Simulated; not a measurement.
# BCN (triplet): PBE, BLYP, r2SCAN, B97M-V, PBE0, B3LYP over vertical spin and charge gaps, def2-QZVPP

How well do these functionals follow the top wave-function level for BCN (triplet) over vertical spin and charge gaps?

Program: an electronic-structure code, Gaussian basis. Level of theory: def2-QZVPP, all electrons in the functionals. These are calculated values, not measurements.

The runs, in order: PBE, BLYP, r2SCAN, B97M-V, PBE0, B3LYP, at charge 0, triplet; charge 0, singlet; charge 0, quintet; charge 1, doublet; charge 1, quartet.

2 further runs of the same task are left out: 2 set aside as unsound or not needed.

## 1. The system

The geometry is a PBE0/def2-TZVP stationary point (not a proven minimum).

3 atoms, charge 0, spin multiplicity 3.

Atoms are counted from 1 here; the program's logs count them from 0.

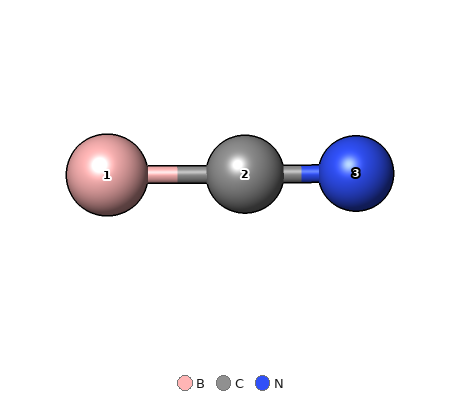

The geometry (boron pink, carbon grey, nitrogen blue); atoms are numbered from 1 in the order of the file.

Coordinates:

```
B     0.0000    0.0000    1.3568
C     0.0000    0.0000   -0.0940
N     0.0000    0.0000   -1.2628
```

No dispersion term is added; B97M-V holds VV10 nonlocal correlation. B3LYP takes the VWN-RPA correlation.

The geometry shown and the zero of energy belong to the point charge 0, triplet. The yardstick, UCCSD(T), and other wave-function levels (R restricted, U unrestricted, valence and pair active spaces) come from earlier runs.

## 2. PBE, charge 0, triplet

in.yaml reads:

```yaml
crystal:
  periodic: [false, false, false]
  atoms:
    - {symbol: B, position_ang: [0.000000, 0.000000, 1.356800]}
    - {symbol: C, position_ang: [0.000000, 0.000000, -0.094000]}
    - {symbol: N, position_ang: [0.000000, 0.000000, -1.262800]}
basis:
  gaussian: {orbitals: "def2-QZVPP.json"}
magnetization: {spin_polarized: true, initial_magnetization: 2}
hamiltonian: {xc: {name: PBE}}
output: {orbitals: {seedname: orbitals}}
```

Command:

```sh
dft run in.yaml --threads 1 --pin off --events-out ev --progress --plain --max-ram 2393MiB
```

Output, shortened:

```text
Functional definition: PBE
  name "PBE"
  cite "Perdew, Burke & Ernzerhof, Phys. Rev. Lett. 77, 3865 (1996) doi:10.1103/PhysRevLett.77.3865"
  parent pbe
[...]
531 factors; their error is unknown
[...]
mean field -3195.11506436 eV, -117.4183128886 hartree, gradient 7.7e-5 eV, S^2 2.008227; 1 other end points of the search recorded, 0 dependent functions left out
reference -3195.11510583 eV, -117.4183144123 hartree; 10, 8 occupied and 161, 163 virtual orbitals, 531 factors
Total energy: -3195.11510583 eV, -117.4183144123 hartree
```

It took 4.3 s on 1 thread of Arm Neoverse V2, shared host.

From the report: ⟨S²⟩ of the determinant 2.008 (pure triplet: 2.00).

## 3. PBE, charge 0, singlet

in.yaml: that of step 2 with these lines changed.

```diff
@@ -8,3 +8,3 @@
   gaussian: {orbitals: "def2-QZVPP.json"}
-magnetization: {spin_polarized: true, initial_magnetization: 2}
+magnetization: {spin_polarized: true, initial_magnetization: 0}
 hamiltonian: {xc: {name: PBE}}
```

Same command.

Output, shortened:

```text
Functional definition: PBE
  name "PBE"
  cite "Perdew, Burke & Ernzerhof, Phys. Rev. Lett. 77, 3865 (1996) doi:10.1103/PhysRevLett.77.3865"
  parent pbe
[...]
531 factors; their error is unknown
[...]
mean field -3195.71188538 eV, -117.4402456563 hartree, gradient 6.8e-5 eV, S^2 0.385248; 15 other end points of the search recorded, 0 dependent functions left out
reference -3195.71192126 eV, -117.4402469748 hartree; 9, 9 occupied and 162, 162 virtual orbitals, 531 factors
Total energy: -3195.71192126 eV, -117.4402469748 hartree
```

It took 19 s on 1 thread of Arm Neoverse V2, shared host; peak memory 0.28 GiB.

From the report: ⟨S²⟩ of the determinant 0.385 (pure singlet: 0.00).

From charge 0, triplet: -13.8 kcal/mol.

## 4. PBE, charge 0, quintet

in.yaml: that of step 3 with these lines changed.

```diff
@@ -8,3 +8,3 @@
   gaussian: {orbitals: "def2-QZVPP.json"}
-magnetization: {spin_polarized: true, initial_magnetization: 0}
+magnetization: {spin_polarized: true, initial_magnetization: 4}
 hamiltonian: {xc: {name: PBE}}
```

The command is unchanged.

Output, shortened:

```text
Functional definition: PBE
  name "PBE"
  cite "Perdew, Burke & Ernzerhof, Phys. Rev. Lett. 77, 3865 (1996) doi:10.1103/PhysRevLett.77.3865"
  parent pbe
[...]
531 factors; their error is unknown
[...]
mean field -3191.11829873 eV, -117.2714344608 hartree, gradient 3.6e-6 eV, S^2 6.005852; 7 other end points of the search recorded, 0 dependent functions left out
reference -3191.11834134 eV, -117.2714360266 hartree; 11, 7 occupied and 160, 164 virtual orbitals, 531 factors
Total energy: -3191.11834134 eV, -117.2714360266 hartree
```

Run time: 14 s. Hardware: 1 thread of Arm Neoverse V2, shared host; peak memory 0.28 GiB.

From the report: ⟨S²⟩ of the determinant 6.006 (pure quintet: 6.00).

From charge 0, triplet: +92.2 kcal/mol.

## 5. PBE, charge 1, doublet

in.yaml: that of step 4 with these lines changed.

```diff
@@ -8,3 +8,4 @@
   gaussian: {orbitals: "def2-QZVPP.json"}
-magnetization: {spin_polarized: true, initial_magnetization: 4}
+total_charge: 1
+magnetization: {spin_polarized: true, initial_magnetization: 1}
 hamiltonian: {xc: {name: PBE}}
```

The command is unchanged.

Output, shortened:

```text
Functional definition: PBE
  name "PBE"
  cite "Perdew, Burke & Ernzerhof, Phys. Rev. Lett. 77, 3865 (1996) doi:10.1103/PhysRevLett.77.3865"
  parent pbe
[...]
531 factors; their error is unknown
[...]
mean field -3185.87570701 eV, -117.0787727684 hartree, gradient 4.9e-5 eV, S^2 0.762901; 2 other end points of the search recorded, 0 dependent functions left out
reference -3185.87574373 eV, -117.0787741178 hartree; 9, 8 occupied and 162, 163 virtual orbitals, 531 factors
Total energy: -3185.87574373 eV, -117.0787741178 hartree
```

Wall time 7 s (1 thread of Arm Neoverse V2, shared host).

From the report: ⟨S²⟩ of the determinant 0.763 (pure doublet: 0.75).

From charge 0, triplet: +213.1 kcal/mol.

## 6. PBE, charge 1, quartet

in.yaml: that of step 5 with these lines changed.

```diff
@@ -9,3 +9,3 @@
 total_charge: 1
-magnetization: {spin_polarized: true, initial_magnetization: 1}
+magnetization: {spin_polarized: true, initial_magnetization: 3}
 hamiltonian: {xc: {name: PBE}}
```

Same command.

Output, shortened:

```text
Functional definition: PBE
  name "PBE"
  cite "Perdew, Burke & Ernzerhof, Phys. Rev. Lett. 77, 3865 (1996) doi:10.1103/PhysRevLett.77.3865"
  parent pbe
[...]
531 factors; their error is unknown
[...]
mean field -3182.06432534 eV, -116.9387070756 hartree, gradient 4.8e-6 eV, S^2 3.753702; 14 other end points of the search recorded, 0 dependent functions left out
reference -3182.06436611 eV, -116.9387085737 hartree; 10, 7 occupied and 161, 164 virtual orbitals, 531 factors
Total energy: -3182.06436611 eV, -116.9387085737 hartree
```

Wall time 32 s (1 thread of Arm Neoverse V2, shared host); peak memory 0.32 GiB.

From the report: ⟨S²⟩ of the determinant 3.754 (pure quartet: 3.75).

From charge 0, triplet: +301.0 kcal/mol.

## 7. BLYP, charge 0, triplet

in.yaml reads:

```yaml
crystal:
  periodic: [false, false, false]
  atoms:
    - {symbol: B, position_ang: [0.000000, 0.000000, 1.356800]}
    - {symbol: C, position_ang: [0.000000, 0.000000, -0.094000]}
    - {symbol: N, position_ang: [0.000000, 0.000000, -1.262800]}
basis:
  gaussian: {orbitals: "def2-QZVPP.json"}
magnetization: {spin_polarized: true, initial_magnetization: 2}
hamiltonian: {xc: {name: BLYP}}
```

Same command.

Output, shortened:

```text
Functional definition: BLYP
  name "BLYP"
  cite "Becke, Phys. Rev. A 38, 3098 (1988) doi:10.1103/PhysRevA.38.3098"
  cite "Lee, Yang & Parr, Phys. Rev. B 37, 785 (1988) doi:10.1103/PhysRevB.37.785"
[...]
531 factors; their error is unknown
[...]
mean field -3198.56736334 eV, -117.5451825358 hartree, gradient 1.3e-5 eV, S^2 2.005887; 1 other end points of the search recorded, 0 dependent functions left out
reference -3198.56764101 eV, -117.5451927401 hartree; 10, 8 occupied and 161, 163 virtual orbitals, 531 factors
Total energy: -3198.56764101 eV, -117.5451927401 hartree
```

Run time: 4.5 s. Hardware: 1 thread of Arm Neoverse V2, shared host.

From the report: ⟨S²⟩ of the determinant 2.006 (pure triplet: 2.00).

## 8. BLYP, charge 0, singlet

in.yaml: that of step 7 with these lines changed.

```diff
@@ -8,3 +8,3 @@
   gaussian: {orbitals: "def2-QZVPP.json"}
-magnetization: {spin_polarized: true, initial_magnetization: 2}
+magnetization: {spin_polarized: true, initial_magnetization: 0}
 hamiltonian: {xc: {name: BLYP}}
```

Launched as before.

Output, shortened:

```text
Functional definition: BLYP
  name "BLYP"
  cite "Becke, Phys. Rev. A 38, 3098 (1988) doi:10.1103/PhysRevA.38.3098"
  cite "Lee, Yang & Parr, Phys. Rev. B 37, 785 (1988) doi:10.1103/PhysRevB.37.785"
[...]
531 factors; their error is unknown
[...]
mean field -3199.35712572 eV, -117.5742057682 hartree, gradient 5.7e-5 eV, S^2 0.273618; 14 other end points of the search recorded, 0 dependent functions left out
reference -3199.35740010 eV, -117.5742158515 hartree; 9, 9 occupied and 162, 162 virtual orbitals, 531 factors
Total energy: -3199.35740010 eV, -117.5742158515 hartree
```

Wall time 23 s (1 thread of Arm Neoverse V2, shared host); peak memory 0.31 GiB.

From the report: ⟨S²⟩ of the determinant 0.274 (pure singlet: 0.00).

From charge 0, triplet: -18.2 kcal/mol.

## 9. BLYP, charge 0, quintet

in.yaml: that of step 8 with these lines changed.

```diff
@@ -8,3 +8,3 @@
   gaussian: {orbitals: "def2-QZVPP.json"}
-magnetization: {spin_polarized: true, initial_magnetization: 0}
+magnetization: {spin_polarized: true, initial_magnetization: 4}
 hamiltonian: {xc: {name: BLYP}}
```

The command is unchanged.

Output, shortened:

```text
Functional definition: BLYP
  name "BLYP"
  cite "Becke, Phys. Rev. A 38, 3098 (1988) doi:10.1103/PhysRevA.38.3098"
  cite "Lee, Yang & Parr, Phys. Rev. B 37, 785 (1988) doi:10.1103/PhysRevB.37.785"
[...]
531 factors; their error is unknown
[...]
mean field -3194.41258395 eV, -117.3924972095 hartree, gradient 3.2e-6 eV, S^2 6.005343; 7 other end points of the search recorded, 0 dependent functions left out
reference -3194.41286462 eV, -117.3925075240 hartree; 11, 7 occupied and 160, 164 virtual orbitals, 531 factors
Total energy: -3194.41286462 eV, -117.3925075240 hartree
```

Wall time 15 s (1 thread of Arm Neoverse V2, shared host); peak memory 0.27 GiB.

From the report: ⟨S²⟩ of the determinant 6.005 (pure quintet: 6.00).

From charge 0, triplet: +95.8 kcal/mol.

## 10. BLYP, charge 1, doublet

in.yaml: that of step 9 with these lines changed.

```diff
@@ -8,3 +8,4 @@
   gaussian: {orbitals: "def2-QZVPP.json"}
-magnetization: {spin_polarized: true, initial_magnetization: 4}
+total_charge: 1
+magnetization: {spin_polarized: true, initial_magnetization: 1}
 hamiltonian: {xc: {name: BLYP}}
```

Same command.

Output, shortened:

```text
Functional definition: BLYP
  name "BLYP"
  cite "Becke, Phys. Rev. A 38, 3098 (1988) doi:10.1103/PhysRevA.38.3098"
  cite "Lee, Yang & Parr, Phys. Rev. B 37, 785 (1988) doi:10.1103/PhysRevB.37.785"
[...]
531 factors; their error is unknown
[...]
mean field -3189.55446245 eV, -117.2139645372 hartree, gradient 5.0e-5 eV, S^2 0.757886; 2 other end points of the search recorded, 0 dependent functions left out
reference -3189.55472456 eV, -117.2139741696 hartree; 9, 8 occupied and 162, 163 virtual orbitals, 531 factors
Total energy: -3189.55472456 eV, -117.2139741696 hartree
```

It took 8 s on 1 thread of Arm Neoverse V2, shared host.

From the report: ⟨S²⟩ of the determinant 0.758 (pure doublet: 0.75).

From charge 0, triplet: +207.8 kcal/mol.

## 11. BLYP, charge 1, quartet

in.yaml: that of step 10 with these lines changed.

```diff
@@ -9,3 +9,3 @@
 total_charge: 1
-magnetization: {spin_polarized: true, initial_magnetization: 1}
+magnetization: {spin_polarized: true, initial_magnetization: 3}
 hamiltonian: {xc: {name: BLYP}}
```

Same command.

Output, shortened:

```text
Functional definition: BLYP
  name "BLYP"
  cite "Becke, Phys. Rev. A 38, 3098 (1988) doi:10.1103/PhysRevA.38.3098"
  cite "Lee, Yang & Parr, Phys. Rev. B 37, 785 (1988) doi:10.1103/PhysRevB.37.785"
[...]
531 factors; their error is unknown
[...]
mean field -3185.64329050 eV, -117.0702316193 hartree, gradient 1.8e-6 eV, S^2 3.752868; 15 other end points of the search recorded, 0 dependent functions left out
reference -3185.64355919 eV, -117.0702414935 hartree; 10, 7 occupied and 161, 164 virtual orbitals, 531 factors
Total energy: -3185.64355919 eV, -117.0702414935 hartree
```

Wall time 33 s (1 thread of Arm Neoverse V2, shared host); peak memory 0.31 GiB.

From the report: ⟨S²⟩ of the determinant 3.753 (pure quartet: 3.75).

From charge 0, triplet: +298.0 kcal/mol.

## 12. r2SCAN, charge 0, triplet

in.yaml: that of step 11 with these lines changed.

```diff
@@ -8,4 +8,3 @@
   gaussian: {orbitals: "def2-QZVPP.json"}
-total_charge: 1
-magnetization: {spin_polarized: true, initial_magnetization: 3}
-hamiltonian: {xc: {name: BLYP}}
+magnetization: {spin_polarized: true, initial_magnetization: 2}
+hamiltonian: {xc: {name: r2SCAN}}
```

Same command.

Output, shortened:

```text
Functional definition: r2SCAN
  name "r2SCAN"
  cite "Furness, Kaplan, Ning, Perdew & Sun, J. Phys. Chem. Lett. 11, 8208 (2020) doi:10.1021/acs.jpclett.0c02405"
  cite "Furness, Kaplan, Ning, Perdew & Sun, J. Phys. Chem. Lett. 11, 9248 (2020) doi:10.1021/acs.jpclett.0c03077"
  parent r2scan
[...]
531 factors; their error is unknown
[...]
mean field -3197.45901603 eV, -117.5044515236 hartree, gradient 2.1e-5 eV, S^2 2.014845; 1 other end points of the search recorded, 0 dependent functions left out
reference -3197.45903164 eV, -117.5044520970 hartree; 10, 8 occupied and 161, 163 virtual orbitals, 531 factors
Total energy: -3197.45903164 eV, -117.5044520970 hartree
```

Wall time 9.5 s (1 thread of Arm Neoverse V2, shared host); peak memory 0.25 GiB.

From the report: ⟨S²⟩ of the determinant 2.015 (pure triplet: 2.00).

## 13. r2SCAN, charge 0, singlet

in.yaml: that of step 12 with these lines changed.

```diff
@@ -8,3 +8,3 @@
   gaussian: {orbitals: "def2-QZVPP.json"}
-magnetization: {spin_polarized: true, initial_magnetization: 2}
+magnetization: {spin_polarized: true, initial_magnetization: 0}
 hamiltonian: {xc: {name: r2SCAN}}
```

Same command.

Output, shortened:

```text
Functional definition: r2SCAN
  name "r2SCAN"
  cite "Furness, Kaplan, Ning, Perdew & Sun, J. Phys. Chem. Lett. 11, 8208 (2020) doi:10.1021/acs.jpclett.0c02405"
  cite "Furness, Kaplan, Ning, Perdew & Sun, J. Phys. Chem. Lett. 11, 9248 (2020) doi:10.1021/acs.jpclett.0c03077"
  parent r2scan
[...]
531 factors; their error is unknown
[...]
mean field -3197.87931226 eV, -117.5198971250 hartree, gradient 5.2e-5 eV, S^2 0.534732; 4 other end points of the search recorded, 0 dependent functions left out
reference -3197.87932589 eV, -117.5198976261 hartree; 9, 9 occupied and 162, 162 virtual orbitals, 531 factors
Total energy: -3197.87932589 eV, -117.5198976261 hartree
```

Run time: 25 s. Hardware: 1 thread of Arm Neoverse V2, shared host; peak memory 0.31 GiB.

From the report: ⟨S²⟩ of the determinant 0.535 (pure singlet: 0.00). The determinant is far from a pure spin state, so its energy mixes those of several spin states (harmless only where they are near-degenerate, as at dissociation).

From charge 0, triplet: -9.7 kcal/mol.

## 14. r2SCAN, charge 0, quintet

in.yaml: that of step 13 with these lines changed.

```diff
@@ -8,3 +8,3 @@
   gaussian: {orbitals: "def2-QZVPP.json"}
-magnetization: {spin_polarized: true, initial_magnetization: 0}
+magnetization: {spin_polarized: true, initial_magnetization: 4}
 hamiltonian: {xc: {name: r2SCAN}}
```

Same command.

Output, shortened:

```text
Functional definition: r2SCAN
  name "r2SCAN"
  cite "Furness, Kaplan, Ning, Perdew & Sun, J. Phys. Chem. Lett. 11, 8208 (2020) doi:10.1021/acs.jpclett.0c02405"
  cite "Furness, Kaplan, Ning, Perdew & Sun, J. Phys. Chem. Lett. 11, 9248 (2020) doi:10.1021/acs.jpclett.0c03077"
  parent r2scan
[...]
531 factors; their error is unknown
[...]
mean field -3193.73784958 eV, -117.3677011789 hartree, gradient 5.6e-6 eV, S^2 6.013135; 6 other end points of the search recorded, 0 dependent functions left out
reference -3193.73786580 eV, -117.3677017750 hartree; 11, 7 occupied and 160, 164 virtual orbitals, 531 factors
Total energy: -3193.73786580 eV, -117.3677017750 hartree
```

Wall time 22 s (1 thread of Arm Neoverse V2, shared host); peak memory 0.28 GiB.

From the report: ⟨S²⟩ of the determinant 6.013 (pure quintet: 6.00).

From charge 0, triplet: +85.8 kcal/mol.

## 15. r2SCAN, charge 1, doublet

in.yaml: that of step 14 with these lines changed.

```diff
@@ -8,3 +8,4 @@
   gaussian: {orbitals: "def2-QZVPP.json"}
-magnetization: {spin_polarized: true, initial_magnetization: 4}
+total_charge: 1
+magnetization: {spin_polarized: true, initial_magnetization: 1}
 hamiltonian: {xc: {name: r2SCAN}}
```

Launched as before.

Output, shortened:

```text
Functional definition: r2SCAN
  name "r2SCAN"
  cite "Furness, Kaplan, Ning, Perdew & Sun, J. Phys. Chem. Lett. 11, 8208 (2020) doi:10.1021/acs.jpclett.0c02405"
  cite "Furness, Kaplan, Ning, Perdew & Sun, J. Phys. Chem. Lett. 11, 9248 (2020) doi:10.1021/acs.jpclett.0c03077"
  parent r2scan
[...]
531 factors; their error is unknown
[...]
mean field -3188.05383499 eV, -117.1588174955 hartree, gradient 3.6e-5 eV, S^2 0.772926; 2 other end points of the search recorded, 0 dependent functions left out
reference -3188.05384736 eV, -117.1588179499 hartree; 9, 8 occupied and 162, 163 virtual orbitals, 531 factors
Total energy: -3188.05384736 eV, -117.1588179499 hartree
```

It took 15 s on 1 thread of Arm Neoverse V2, shared host; peak memory 0.27 GiB.

From the report: ⟨S²⟩ of the determinant 0.773 (pure doublet: 0.75).

From charge 0, triplet: +216.9 kcal/mol.

## 16. r2SCAN, charge 1, quartet

in.yaml: that of step 15 with these lines changed.

```diff
@@ -9,3 +9,3 @@
 total_charge: 1
-magnetization: {spin_polarized: true, initial_magnetization: 1}
+magnetization: {spin_polarized: true, initial_magnetization: 3}
 hamiltonian: {xc: {name: r2SCAN}}
```

The command is unchanged.

Output, shortened:

```text
Functional definition: r2SCAN
  name "r2SCAN"
  cite "Furness, Kaplan, Ning, Perdew & Sun, J. Phys. Chem. Lett. 11, 8208 (2020) doi:10.1021/acs.jpclett.0c02405"
  cite "Furness, Kaplan, Ning, Perdew & Sun, J. Phys. Chem. Lett. 11, 9248 (2020) doi:10.1021/acs.jpclett.0c03077"
  parent r2scan
[...]
531 factors; their error is unknown
[...]
mean field -3184.61938076 eV, -117.0326036303 hartree, gradient 9.5e-6 eV, S^2 3.756808; 11 other end points of the search recorded, 0 dependent functions left out
reference -3184.61939385 eV, -117.0326041116 hartree; 10, 7 occupied and 161, 164 virtual orbitals, 531 factors
Total energy: -3184.61939385 eV, -117.0326041116 hartree
```

Wall time 49 s (1 thread of Arm Neoverse V2, shared host); peak memory 0.32 GiB.

From the report: ⟨S²⟩ of the determinant 3.757 (pure quartet: 3.75).

From charge 0, triplet: +296.1 kcal/mol.

## 17. B97M-V, charge 0, triplet

in.yaml: that of step 16 with these lines changed.

```diff
@@ -8,4 +8,3 @@
   gaussian: {orbitals: "def2-QZVPP.json"}
-total_charge: 1
-magnetization: {spin_polarized: true, initial_magnetization: 3}
-hamiltonian: {xc: {name: r2SCAN}}
+magnetization: {spin_polarized: true, initial_magnetization: 2}
+hamiltonian: {xc: {name: B97M-V}}
```

The command is unchanged.

Output, shortened:

```text
Functional definition: B97M-V
  name "B97M-V"
  cite "Mardirossian & Head-Gordon, J. Chem. Phys. 142, 074111 (2015) doi:10.1063/1.4907719"
  cite "Becke, J. Chem. Phys. 107, 8554 (1997) doi:10.1063/1.475007"
  cite "Vydrov & Van Voorhis, J. Chem. Phys. 133, 244103 (2010) doi:10.1063/1.3521275"
  # Of w^i u^j: cxij and so on, Table III.
[...]
  gx(w, u) = cx00 + cx01*u + cx02*u^2 + (cx10 + cx11*u)*w
[...]
  gos(w, u) = cos00 + cos01*u + cos03*u^3 + cos10*w + cos32*w^3*u^2
[...]
      + integral(e_c_pw_mod_opposite_spin*gos(b97_w_opposite, b97_u_opposite)) + vv10(b, c)
531 factors; their error is unknown
[...]
mean field -3199.21945635 eV, -117.5691465121 hartree, gradient 2.9e-5 eV, S^2 2.012946; 1 other end points of the search recorded, 0 dependent functions left out
reference -3199.21951428 eV, -117.5691486408 hartree; 10, 8 occupied and 161, 163 virtual orbitals, 531 factors
Total energy: -3199.21951428 eV, -117.5691486408 hartree
```

Run time: 16 s. Hardware: 1 thread of Arm Neoverse V2, shared host; peak memory 0.29 GiB.

From the report: ⟨S²⟩ of the determinant 2.013 (pure triplet: 2.00).

## 18. B97M-V, charge 0, singlet

in.yaml: that of step 17 with these lines changed.

```diff
@@ -8,3 +8,3 @@
   gaussian: {orbitals: "def2-QZVPP.json"}
-magnetization: {spin_polarized: true, initial_magnetization: 2}
+magnetization: {spin_polarized: true, initial_magnetization: 0}
 hamiltonian: {xc: {name: B97M-V}}
```

Same command.

Output, shortened:

```text
Functional definition: B97M-V
  name "B97M-V"
  cite "Mardirossian & Head-Gordon, J. Chem. Phys. 142, 074111 (2015) doi:10.1063/1.4907719"
  cite "Becke, J. Chem. Phys. 107, 8554 (1997) doi:10.1063/1.475007"
  cite "Vydrov & Van Voorhis, J. Chem. Phys. 133, 244103 (2010) doi:10.1063/1.3521275"
  # Of w^i u^j: cxij and so on, Table III.
[...]
  gx(w, u) = cx00 + cx01*u + cx02*u^2 + (cx10 + cx11*u)*w
[...]
  gos(w, u) = cos00 + cos01*u + cos03*u^3 + cos10*w + cos32*w^3*u^2
[...]
      + integral(e_c_pw_mod_opposite_spin*gos(b97_w_opposite, b97_u_opposite)) + vv10(b, c)
531 factors; their error is unknown
[...]
mean field -3199.98856258 eV, -117.5974106447 hartree, gradient 2.6e-5 eV, S^2 0.149893; 9 other end points of the search recorded, 0 dependent functions left out
reference -3199.98861022 eV, -117.5974123955 hartree; 9, 9 occupied and 162, 162 virtual orbitals, 531 factors
Total energy: -3199.98861022 eV, -117.5974123955 hartree
```

It took 54 s on 1 thread of Arm Neoverse V2, shared host; peak memory 0.36 GiB.

From the report: ⟨S²⟩ of the determinant 0.150 (pure singlet: 0.00).

From charge 0, triplet: -17.7 kcal/mol.

(Continued in part 2 of 2.)
